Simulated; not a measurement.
# VO: which moments are parallel?

VO (space group R3̄m, No. 166). Collinear spins, PBEsol+U. Red arrows stand for moments up, blue ones for moments down; the arrows' direction in space is only a way to draw them. Other atoms are drawn small. Thin lines mark a cell that repeats in the calculation.

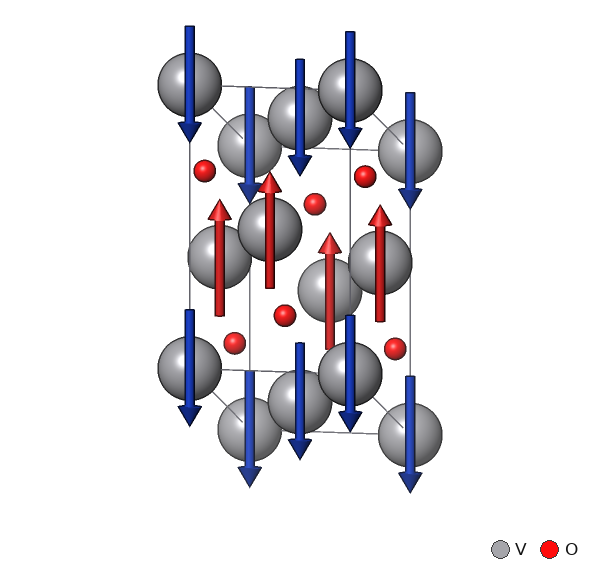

The V atoms carry 2.26 μB each, as the program attributes them to the atoms. Counted once each, as many moments point up as down, so the order is antiferromagnetic; the picture shows some atoms more than once. Seen from any one V atom, of the 6 V at 3.02 Å, 4 are parallel and 2 antiparallel; of the 6 V at 3.20 Å, 2 are parallel and 4 antiparallel; all six V at 4.40 Å are antiparallel. One run doesn't tell whether another order has a lower energy.

Cost of the run (SCF, PBEsol+U, spin-polarised, VO, 8 atoms, k-mesh 10×5×10, cutoff 420 eV): 17 s of wall time on 4 threads of Arm Neoverse V1, shared host.
